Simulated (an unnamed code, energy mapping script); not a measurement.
**CrI2: J from the energies of magnetic orders**

How strongly do the moments of CrI2 couple under PBEsol? The plan is to run several orders and fit a Heisenberg model.

Main program and level: unnamed code; PBEsol; plane waves, collinear spin, no spin–orbit coupling.

In doubt: warnings of the run leave room for a lower electronic state (steps 2, 4, 6), so energies may not be the lowest and differences between runs may mislead.

### Step 1. Starting point

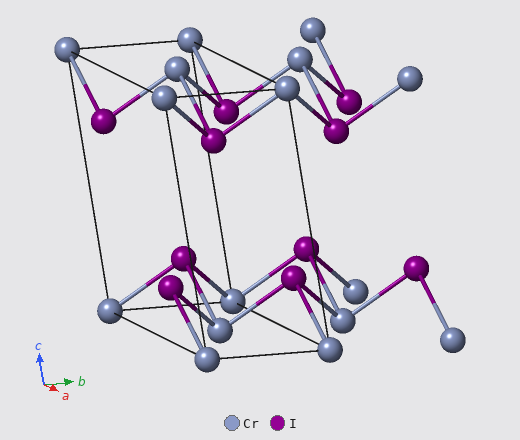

Start, viewed slightly off an axis; chromium light blue, iodine purple. 1×2×1 cells are drawn. This picture shows the conventional cell, with its axes. Some periodic images of atoms are drawn too.

The cell comes from a database of computed structures, and need not be the one that the compound takes in experiment.

A plain semilocal functional is the cheapest rung. It tends to spread open shells too far.

### Step 2. Run 1 (parallel; cell A, 6 atoms)

Each cell gets its own parallel run on the same mesh, so that most of the mesh error cancels in the differences.

Contents of input.yaml:

```yaml
crystal:
  lattice:
    - [-3.935452, 1.973483, 0.0]
    - [3.935452, 5.920449, 0.0]
    - [-0.462957, -1.973483, -7.313896]
  atoms:
    - { symbol: Cr, position: [0.5, 0.5, 0.0], spin: 3.0 }
    - { symbol: Cr, position: [0.0, 0.0, 0.0], spin: 3.0 }
    - { symbol: I, position: [0.4738245, 0.2498125, 0.223262] }
    - { symbol: I, position: [0.9738245, 0.7498125, 0.223262] }
    - { symbol: I, position: [0.5261755, 0.7501875, 0.776738] }
    - { symbol: I, position: [0.0261755, 0.2501875, 0.776738] }
magnetization:
  spin_polarized: true
kpoints:
  mp_grid: { grid: [6, 4, 4] }
hamiltonian:
  xc: pbesol
scf:
  occupations: { method: fermi_dirac, width: 0.05 }
output:
  eigenvalues: true
```

Started as:

```sh
$ dft run input.yaml --threads 4 --pin off --max-ram 8192MiB --backend cpu --events-out ev --progress --plain --runs-dir out
```

Numbers of over 12 decimals in the logs are rounded to 6 here.

Output:

```text
Engine: dft, aarch64-unknown-linux-gnu
Pseudopotentials: kind: paw
Pseudopotential: Cr, paw, valence charge 14, recommended cutoff 420 eV (normal), Cr.paw
Pseudopotential: I, paw, valence charge 17, recommended cutoff 420 eV (normal), I.paw
Functional definition: PBEsol
  exchange = pbesol_x
  correlation = pbesol_c
Crystal: 6 atoms, lattice volume = 227.215 Å³
Basis set: ecut = 420 eV, 4427 PW (Γ)
Bands: 62, of which v1, the nominal top of the filled ones, is band 48 counted from 1 (47 counted from 0)
Symmetry: 4 space group operations
Space group: C2/m (ITA 12), of the structure as read, at distance tolerance 6.1e-5 Å
Magnetic group: BNS 12.58 (UNI 65), of the structure as read, at distance tolerance 6.1e-5 Å
k-points: 52 of 96
Non-local potential: Cr, projectors of the file, l = 0: 3, l = 1: 2, l = 2: 3, l = 3: 1
Non-local potential: I, projectors of the file, l = 0: 2, l = 1: 2, l = 2: 2, l = 3: 2
PAW form: soft (Blöchl's): semilocal exchange-correlation on the pseudo side does not see the compensation charge
PAW frozen core: Cr, regenerated for the run's functional, and the local potential with it (the file was generated under x = pbe(κ = 0.804, μ = 0.219515), c = pbe(β = 0.066725))
PAW frozen core: I, regenerated for the run's functional, and the local potential with it (the file was generated under x = pbe(κ = 0.804, μ = 0.219515), c = pbe(β = 0.066725))
PAW one-centre angular grid: Cr, 590 points (default); XC on 64 Gauss nodes
PAW one-centre angular grid: I, 590 points (default); XC on 64 Gauss nodes
Initial density: superposition of atomic densities (chi_scale 0.1, normalization cell, long waves kept (reshape's long-wave potential 0.13 eV rms))
Starting moments: Σ|m| = 6 μB on 2 of 6 sites
Initial wavefunctions: pseudopotential atomic-orbital guess
Functional: x = pbesol(κ = 0.804, μ = 0.123457), c = pbesol(β = 0.046)
SCF iter   1: F=—  HF=-36430.461537 eV  |F-HF|=—  |Δ(HF+E_count)|=         —  Δρ=5.11e-2 (↑5.11e-2 ↓3.23e-2)  dr2=7.09e0  dr2_m=3.19e0  M=8.000 μB ∫|m|=8.574 μB  β_m=0.30  ethr=3.10e-3  ⟨swp⟩=7.6  Hψ=26568  notcnv=0  defer=63
Mixer restart at iter 1: flushing history
preconditioner: auto → Resta (q_TF=auto, 2.363 Å⁻¹)  ε∞=4.6  [insulator: Δε(μ)=0.189 eV  Ē_g=8.217 eV  σ=0.050 eV  W_gap=0.70  n_scr=52 (ndim 8)  ℏωp=15.6 eV  f_vac=0.179  D(μ)=0.41/eV (n_scr^D=0)  ε∞_Penn≈4.6]
spin=Collinear: Resta preconditioning applied to the charge; magnetization (m = ρ↑ − ρ↓) channel mixes plain (no charge-response kernel on spin).
SCF iter   2: F=—  HF=-36429.050239 eV  |F-HF|=—  |Δ(HF+E_count)|=    1.41e0  Δρ=2.81e-2 (↑2.81e-2 ↓2.55e-2)  dr2=2.00e0  dr2_m=1.29e0  M=8.000 μB ∫|m|=8.530 μB  β_m=0.50  ethr=3.10e-3  ⟨swp⟩=3.0  Hψ=9270  notcnv=0  defer=582
SCF iter   3: F=—  HF=-36428.600618 eV  |F-HF|=—  |Δ(HF+E_count)|=   4.50e-1  Δρ=1.14e-2 (↑1.14e-2 ↓7.43e-3)  dr2=8.14e-2  dr2_m=1.72e-1  M=8.000 μB ∫|m|=8.608 μB  β_m=0.55  ethr=2.08e-3  ⟨swp⟩=2.8  Hψ=9281  notcnv=0  defer=582
SCF iter   4: F=—  HF=-36428.593975 eV  |F-HF|=—  |Δ(HF+E_count)|=   6.64e-3  Δρ=1.64e-3 (↑1.62e-3 ↓1.64e-3)  dr2=3.05e-2  dr2_m=1.68e-3  M=8.000 μB ∫|m|=8.597 μB  β_m=0.66  ethr=8.48e-5  ⟨swp⟩=2.8  Hψ=11410  notcnv=0  defer=582
SCF iter   5: F=—  HF=-36428.597504 eV  |F-HF|=—  |Δ(HF+E_count)|=   3.53e-3  Δρ=4.29e-4 (↑4.29e-4 ↓3.77e-4)  dr2=1.90e-3  dr2_m=9.27e-5  M=8.000 μB ∫|m|=8.607 μB  β_m=0.78  ethr=3.17e-5  ⟨swp⟩=2.1  Hψ=8773  notcnv=0  defer=584
SCF iter   6: F=—  HF=-36428.598361 eV  |F-HF|=—  |Δ(HF+E_count)|=   8.57e-4  Δρ=2.15e-4 (↑2.15e-4 ↓1.45e-4)  dr2=5.67e-4  dr2_m=5.11e-6  M=8.000 μB ∫|m|=8.612 μB  β_m=0.89  ethr=1.98e-6  ⟨swp⟩=2.0  Hψ=8418  notcnv=0  defer=584
SCF iter   7: F=—  HF=-36428.598798 eV  |F-HF|=—  |Δ(HF+E_count)|=   4.37e-4  Δρ=9.86e-5 (↑9.86e-5 ↓4.44e-5)  dr2=6.80e-5  dr2_m=2.67e-6  M=8.000 μB ∫|m|=8.610 μB  β_m=0.95  ethr=5.91e-7  ⟨swp⟩=2.0  Hψ=8132  notcnv=0  defer=584
SCF iter   8: F=—  HF=-36428.598881 eV  |F-HF|=—  |Δ(HF+E_count)|=   8.33e-5  Δρ=3.67e-5 (↑3.67e-5 ↓2.05e-5)  dr2=8.47e-6  dr2_m=2.53e-7  M=8.000 μB ∫|m|=8.610 μB  β_m=0.94  ethr=7.08e-8  ⟨swp⟩=2.0  Hψ=8261  notcnv=0  defer=583
SCF iter   9: F=—  HF=-36428.598891 eV  |F-HF|=—  |Δ(HF+E_count)|=   9.82e-6  Δρ=5.26e-6 (↑5.26e-6 ↓5.26e-6)  dr2=3.19e-7  dr2_m=1.99e-9  M=8.000 μB ∫|m|=8.611 μB  β_m=0.90  ethr=8.82e-9  ⟨swp⟩=2.6  Hψ=11984  notcnv=0  defer=583
SCF iter  10: F=—  HF=-36428.598892 eV  |F-HF|=—  |Δ(HF+E_count)|=   1.17e-6  Δρ=4.22e-6 (↑4.22e-6 ↓2.05e-6)  dr2=1.08e-7  dr2_m=4.20e-9  M=8.000 μB ∫|m|=8.611 μB  β_m=0.95  ethr=3.32e-10  ⟨swp⟩=2.0  Hψ=11273  notcnv=0  defer=583
SCF iter  11: F=-36428.598893 eV  HF=-36428.598893 eV  |F-HF|=1.37e-8  |Δ(HF+E_count)|=   2.35e-7  Δρ=8.10e-7 (↑8.10e-7 ↓5.56e-7)  dr2=4.19e-9  dr2_m=1.70e-10  M=8.000 μB ∫|m|=8.611 μB  ethr=1.04e-10  ⟨swp⟩=12.9  Hψ=25258  notcnv=0
SCF 1 converged in 11 iterations: F = -36428.598893 eV  dr2 = 4.19e-9
  greatest PAW one-centre occupation: 1.000 electrons in one spin orbital (limit 2), on the Cr atom at site 1 (counted from 0), in its partial waves of l = 0
WARN: an SCF from antiferromagnetic starting moments (-3.70, 3.70, 0.00, 0.00, 0.00, 0.00 Bohr magnetons, atom by atom) was not made, by what the run has read of turns of its moments that order reads lower: the deck asks for what bars it, or types moments that do (magnetization.spin_polarized, in the input reference, names some of the keys), or the run goes by scf.lower_state_search: light, the default, which as a rule tries one only behind a close that has lost an order of both signs, or on which an open d or half-filled 4f shell of a PAW file has lost a moment that was set nearer to Hund's than to what is left; [rest of the remark cut]
SCF converged after 11 iterations
Magnetization: 8.0000 μB (52.0000 up, 44.0000 down)
Absolute magnetization: 8.6124 μB (∫|ρ↑−ρ↓|, with the PAW one-centre terms)
Spin contamination: 0.1250 ħ² per cell (⟨S²⟩ above its minimum at these occupations)
Per-site moments (μB) at R_I (Å): [(3.633916, 1.132023), (3.633916, 1.132023), (-0.037981, 1.132023), (-0.037981, 1.132023), (-0.037981, 1.132023), (-0.037981, 1.132023)]
Free energy (F): -36428.598893 eV
Harris-Foulkes:  -36428.598893 eV  (|F-HF|=1.37e-8)
Internal energy: -36428.595792 eV  (E = F + TS)
E sigma→0 (E₀):  -36428.597343 eV
Entropy (-TS):   -0.003100 eV (-0.517 meV/atom)
Fermi energy:    5.993170 eV
--- Per-component energies (eV) ---
  E_band       = -2226.141804
  E_kinetic    = 1436.822159
  E_local      = -14188.643259  (includes V_loc(G=0)·N_el)
  E_nonlocal   = -179.483088
  E_hartree    = 6862.908115
  E_xc         = -777.777753
  E_vxc        = -857.983269  (∫ρ·V_xc dr)
  E_paw        = -21292.640105  (= ΣΔE_a)
  E_vpaw       = -2162.675767  (= ΣTr[D̂ρ^β])
  E_aug_tail   = 0.000700  (compensation charges beyond the density's cutoff)
  E_ewald      = -8291.751129
  E_core_change = 1.968567  (= ΣΔE_core)
  E_smearing   = -0.003100  (= −TS)
  E_closure    = 0.000000  (closes the sum)
  Σ components = -36428.598893   (vs F -36428.598893, Δ=0.00e0)
--- Band table (eV; the first three rows and the last of 104) ---
  k-point 0 ↑: bands = [... 44 lower, 4.2701, 4.5398, 4.5955, 4.6462, 4.7757, 4.8585, 5.7742, 5.8265, ... 10 higher]
  k-point 1 ↑: bands = [... 44 lower, 4.3041, 4.5565, 4.5960, 4.6463, 4.7795, 4.8612, 5.7943, 5.8189, ... 10 higher]
  k-point 2 ↑: bands = [... 44 lower, 4.3133, 4.5701, 4.5967, 4.6464, 4.7789, 4.8637, 5.7613, 5.8541, ... 10 higher]
  k-point 51 ↓: bands = [... 44 lower, 7.0098, 7.4061, 8.0461, 8.2172, 8.2272, 8.4600, 8.5184, 8.6339, ... 10 higher]
```

Run time: 31 s. Hardware: 4 threads of Arm Neoverse V1, shared host; peak memory 1.3 GiB.

The column dr2 measures how far the density is from self-consistency, as an energy; F and HF (Harris–Foulkes) agree once it is small.

Spin moment in the sphere by atom:

```
atom  spin moment in the sphere (μB)
 Cr1                            3.63
 Cr2                            3.63
  I3                           -0.04
  I4                           -0.04
  I5                           -0.04
  I6                           -0.04
```

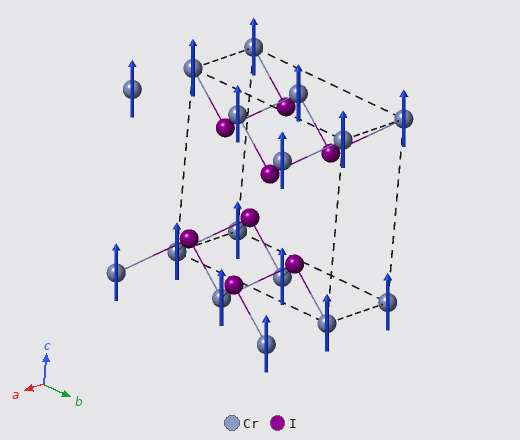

Spin moment in the sphere as arrows, the longest 3.63 μB. Up and down stand for the sign. Arrows give size and sign along the axis of quantisation, drawn up and down the page. Bonds to atoms that aren't drawn are left out. 2×1×1 cells are drawn. Some periodic images of atoms are drawn too.

The run ends ferromagnetic.

### Step 3. Order 2: compensated +−, cell A of 6 atoms

This order reverses 2 of the 2 neighbours at 3.95 Å, 2 of the 4 neighbours at 4.40 Å and 2 of the 4 neighbours at 7.11 Å, counted for an average magnetic atom.

Changes to input.yaml since step 2:

```diff
@@ -7,3 +7,3 @@
     - { symbol: Cr, position: [0.5, 0.5, 0.0], spin: 3.0 }
-    - { symbol: Cr, position: [0.0, 0.0, 0.0], spin: 3.0 }
+    - { symbol: Cr, position: [0.0, 0.0, 0.0], spin: -3.0 }
     - { symbol: I, position: [0.4738245, 0.2498125, 0.223262] }
```

Output:

```text
[...]
Crystal: 6 atoms, lattice volume = 227.215 Å³
Basis set: ecut = 420 eV, 4427 PW (Γ)
Bands: 62, of which v1, the nominal top of the filled ones, is band 48 counted from 1 (47 counted from 0)
Symmetry: 2 space group operations
[...]
k-points: 52 of 96
[...]
Starting moments: Σ|m| = 6 μB on 2 of 6 sites
Starting magnetic order: antiferromagnet; a translation exchanges its spin sublattices: spin-degenerate at every k-point
[...]
SCF iter   1: F=—  HF=-36430.463601 eV  |F-HF|=—  |Δ(HF+E_count)|=         —  Δρ=4.15e-2 (↑4.15e-2 ↓4.15e-2)  dr2=7.21e0  dr2_m=2.96e0  M=0.000 μB ∫|m|=8.367 μB  β_m=0.30  ethr=3.10e-3  ⟨swp⟩=7.6  Hψ=13467  notcnv=0  defer=48
[...]
SCF iter  11: F=-36428.622934 eV  HF=-36428.622934 eV  |F-HF|=1.06e-8  |Δ(HF+E_count)|=   2.53e-7  Δρ=7.21e-7 (↑7.21e-7 ↓7.21e-7)  dr2=4.26e-9  dr2_m=2.03e-10  M=0.000 μB ∫|m|=8.459 μB  ethr=1.04e-10  ⟨swp⟩=13.4  Hψ=13594  notcnv=0
SCF 1 converged in 11 iterations: F = -36428.622934 eV  dr2 = 4.26e-9
[...]
SCF converged after 11 iterations
Magnetization: 0.0000 μB (48.0000 up, 48.0000 down)
Absolute magnetization: 8.4586 μB (∫|ρ↑−ρ↓|, with the PAW one-centre terms)
[...]
Per-site moments (μB) at R_I (Å): [(3.593699, 1.132023), (-3.593699, 1.132023), (-0.011601, 1.132023), (0.011601, 1.132023), (-0.011601, 1.132023), (0.011601, 1.132023)]
Free energy (F): -36428.622934 eV
[...]
Internal energy: -36428.621967 eV  (E = F + TS)
E sigma→0 (E₀):  -36428.622451 eV
Entropy (-TS):   -0.000967 eV (-0.161 meV/atom)
Fermi energy:    5.925016 eV
[...]
--- Band table (eV; the first three rows and the last of 104) ---
  k-point 0 ↑: bands = [... 44 lower, 4.5248, 4.6647, 4.9699, 5.5663, 6.7617, 7.5279, 7.6824, 8.2073, ... 10 higher]
  k-point 1 ↑: bands = [... 44 lower, 4.5485, 4.6779, 4.9705, 5.5760, 6.7029, 7.5406, 7.7039, 8.2070, ... 10 higher]
  k-point 2 ↑: bands = [... 44 lower, 4.5583, 4.6869, 4.9688, 5.5816, 6.6495, 7.5493, 7.7225, 8.1978, ... 10 higher]
  k-point 51 ↓: bands = [... 44 lower, 4.4827, 4.8788, 4.9132, 5.6459, 6.7474, 7.3841, 7.9369, 8.2468, ... 10 higher]
```

Run time: 21 s. Hardware: 4 threads; peak memory 1.2 GiB.

Spin moment in the sphere by atom:

```
atom  spin moment in the sphere (μB)
 Cr1                            3.59
 Cr2                           -3.59
  I3                           -0.01
  I4                            0.01
  I5                           -0.01
  I6                            0.01
```

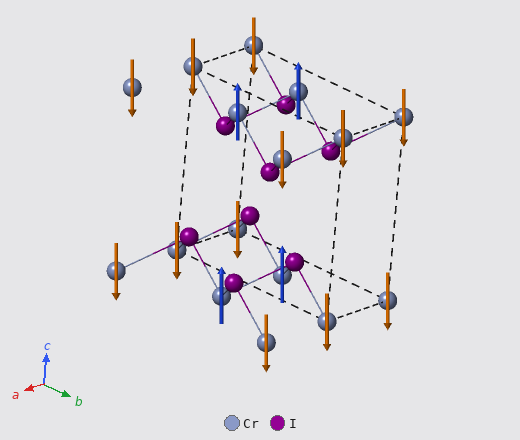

Spin moment in the sphere as arrows, the longest 3.59 μB. Up and down stand for the sign. Arrows give size and sign along the axis of quantisation, drawn up and down the page. The two directions have two colours. Bonds to atoms that aren't drawn are left out. 2×1×1 cells are drawn. Some periodic images of atoms are drawn too.

The run ends antiferromagnetic, 12.55 meV a magnetic atom below the parallel order of its cell.

### Step 4. Order 3: parallel, cell B of 6 atoms

A new cell needs its own zero of energy.

This run holds the same structure in another cell (a 4.403 → 3.947 Å, b 7.109 → 7.590 Å, c 7.590 → 7.871 Å, α 104.5 → 93.5°, β 93.6 → 90.0°, γ 97.0 → 105.1°).

input.yaml, the sections that differ from step 3:

```yaml
crystal:
  lattice:
    - [0.0, -3.946966, 0.0]
    - [0.462957, 1.973483, 7.313896]
    - [-7.870904, 0.0, 0.0]
  atoms:
    - { symbol: Cr, position: [0.5, 0.0, 0.5], spin: 3.0 }
    - { symbol: Cr, position: [0.0, 0.0, 0.0], spin: 3.0 }
    - { symbol: I, position: [0.888369, 0.776738, 0.612006] }
    - { symbol: I, position: [0.388369, 0.776738, 0.112006] }
    - { symbol: I, position: [0.611631, 0.223262, 0.887994] }
    - { symbol: I, position: [0.111631, 0.223262, 0.387994] }
kpoints:
  mp_grid: { grid: [7, 7, 4] }
# magnetization, hamiltonian, scf, output: as in step 3
```

Output:

```text
[...]
Crystal: 6 atoms, lattice volume = 227.215 Å³
Basis set: ecut = 420 eV, 4441 PW (Γ)
Bands: 62, of which v1, the nominal top of the filled ones, is band 48 counted from 1 (47 counted from 0)
Symmetry: 8 space group operations
[...]
k-points: 60 of 196
[...]
Starting moments: Σ|m| = 6 μB on 2 of 6 sites
[...]
k-point 0 ↑: bands = [... 44 lower, 4.2502, 4.2694, 4.6462, 4.7757, 4.8217, 4.9776, 5.6719, 5.7741, ... 10 higher]
  k-point 1 ↑: bands = [... 44 lower, 4.2558, 4.2771, 4.7163, 4.8203, 5.0299, 5.0611, 5.5243, 5.6055, ... 10 higher]
  k-point 2 ↑: bands = [... 44 lower, 4.2663, 4.2663, 4.7957, 4.7957, 5.1547, 5.1547, 5.4291, 5.4291, ... 10 higher]
  k-point 59 ↓: bands = [... 44 lower, 7.6007, 7.7130, 8.0571, 8.0758, 8.1743, 8.1810, 8.3816, 8.5528, ... 10 higher]
[key lines of the parts left out:]
SCF converged after 10 iterations
Magnetization: 8.0000 μB (52.0000 up, 44.0000 down)
Free energy (F): -36428.598182 eV
Fermi energy:    5.997547 eV
```

Run time: 37 s. Hardware: 4 threads; peak memory 1.4 GiB; 2.4 min of CPU time.

The run ends ferromagnetic. For each magnetic atom its energy differs from the parallel run of the first cell by 0.28 meV, an error that one common reference would have brought in.

### Step 5. Compensated +− start in cell B (6 atoms)

This order reverses 0 of the 2 neighbours at 3.95 Å, 4 of the 4 neighbours at 4.40 Å and 4 of the 4 neighbours at 7.11 Å, counted for an average magnetic atom.

Changes to input.yaml since step 4:

```diff
@@ -7,3 +7,3 @@
     - { symbol: Cr, position: [0.5, 0.0, 0.5], spin: 3.0 }
-    - { symbol: Cr, position: [0.0, 0.0, 0.0], spin: 3.0 }
+    - { symbol: Cr, position: [0.0, 0.0, 0.0], spin: -3.0 }
     - { symbol: I, position: [0.888369, 0.776738, 0.612006] }
```

Output:

```text
[...]
Crystal: 6 atoms, lattice volume = 227.215 Å³
Basis set: ecut = 420 eV, 4441 PW (Γ)
Bands: 62, of which v1, the nominal top of the filled ones, is band 48 counted from 1 (47 counted from 0)
Symmetry: 4 space group operations
[...]
k-points: 60 of 196
[...]
Starting moments: Σ|m| = 6 μB on 2 of 6 sites
[...]
k-point 0 ↑: bands = [... 44 lower, 4.2658, 4.7612, 5.1207, 5.5084, 6.6888, 7.1829, 8.1844, 8.1929, ... 10 higher]
  k-point 1 ↑: bands = [... 44 lower, 4.2696, 4.7857, 5.1889, 5.4501, 6.7002, 7.1781, 8.1771, 8.3084, ... 10 higher]
  k-point 2 ↑: bands = [... 44 lower, 4.2680, 4.8057, 5.1752, 5.4468, 6.7117, 7.1735, 8.1680, 8.3031, ... 10 higher]
  k-point 59 ↓: bands = [... 44 lower, 4.6232, 4.6847, 5.1523, 5.5013, 6.5802, 7.8393, 8.0372, 8.0576, ... 10 higher]
[key lines of the parts left out:]
SCF converged after 12 iterations
Magnetization: -0.0000 μB (48.0000 up, 48.0000 down)
Free energy (F): -36428.630270 eV
Fermi energy:    5.907146 eV
```

Wall time 42 s (4 threads); peak memory 1.4 GiB; 2.7 min of CPU time.

The run ends antiferromagnetic, 16.64 meV a magnetic atom below the parallel order of its cell.

### Step 6. Run 5 (parallel; cell C, 9 atoms)

The parallel order again, as the reference for this cell.

Contents of input.yaml:

```yaml
crystal:
  lattice:
    - [-3.935452, 1.973483, 0.0]
    - [0.462957, 1.973483, 7.313896]
    - [3.935452, 9.867415, 0.0]
  atoms:
    - { symbol: Cr, position: [0.666666667, 0.0, 0.666666667], spin: 3.0 }
    - { symbol: Cr, position: [0.333333333, 0.0, 0.333333333], spin: 3.0 }
    - { symbol: Cr, position: [0.0, 0.0, 0.0], spin: 3.0 }
    - { symbol: I, position: [0.723887, 0.776738, 0.499875] }
    - { symbol: I, position: [0.390553667, 0.776738, 0.166541667] }
    - { symbol: I, position: [0.057220333, 0.776738, 0.833208333] }
    - { symbol: I, position: [0.609446333, 0.223262, 0.833458333] }
    - { symbol: I, position: [0.276113, 0.223262, 0.500125] }
    - { symbol: I, position: [0.942779667, 0.223262, 0.166791667] }
magnetization:
  spin_polarized: true
kpoints:
  mp_grid: { grid: [6, 4, 3] }
hamiltonian:
  xc: pbesol
scf:
  occupations: { method: fermi_dirac, width: 0.05 }
output:
  eigenvalues: true
```

Output:

```text
[...]
Crystal: 9 atoms, lattice volume = 340.822 Å³
Basis set: ecut = 420 eV, 6669 PW (Γ)
Bands: 92, of which v1, the nominal top of the filled ones, is band 72 counted from 1 (71 counted from 0)
Symmetry: 6 space group operations
[...]
k-points: 38 of 72
[...]
Starting moments: Σ|m| = 9 μB on 3 of 9 sites
[...]
k-point 0 ↑: bands = [... 68 lower, 4.6331, 4.6461, 4.6964, 4.6964, 4.7757, 4.9728, 4.9728, 5.7184, ... 16 higher]
  k-point 1 ↑: bands = [... 68 lower, 4.6116, 4.6641, 4.7103, 4.7344, 4.8713, 4.9312, 5.0750, 5.6052, ... 16 higher]
  k-point 2 ↑: bands = [... 68 lower, 4.6443, 4.6463, 4.7123, 4.7179, 4.7794, 4.9874, 4.9962, 5.6585, ... 16 higher]
  k-point 37 ↓: bands = [... 68 lower, 7.8322, 7.9159, 8.0260, 8.0882, 8.1819, 8.2068, 8.3879, 8.4456, ... 16 higher]
[key lines of the parts left out:]
SCF converged after 11 iterations
Magnetization: 12.0000 μB (78.0000 up, 66.0000 down)
Free energy (F): -54642.898357 eV
Fermi energy:    5.989838 eV
```

Wall time 50 s (4 threads); peak memory 1.9 GiB; 3.2 min of CPU time.

The run ends ferromagnetic. For each magnetic atom its energy differs from the parallel run of the first cell by 0.01 meV, an error that one common reference would have brought in.

[end of part 1 of 2]

[Logs and program files are shortened in this print: banners, set-up blocks, solver, clock and traceback lines can be left out without a mark of their own.]

[Logs are printed without paths, hosts, clocks, repeated set-up lines and the standing remarks that a program may print on its own settings, such as how far it seeks lower states.]

[Hosts, paths, dates, database ids (printed as entryN), source tags and the programs' standing remarks are cut or masked in the printed files.]

[Where a cell is said to come from a database of computed structures, the database is the Materials Project.]
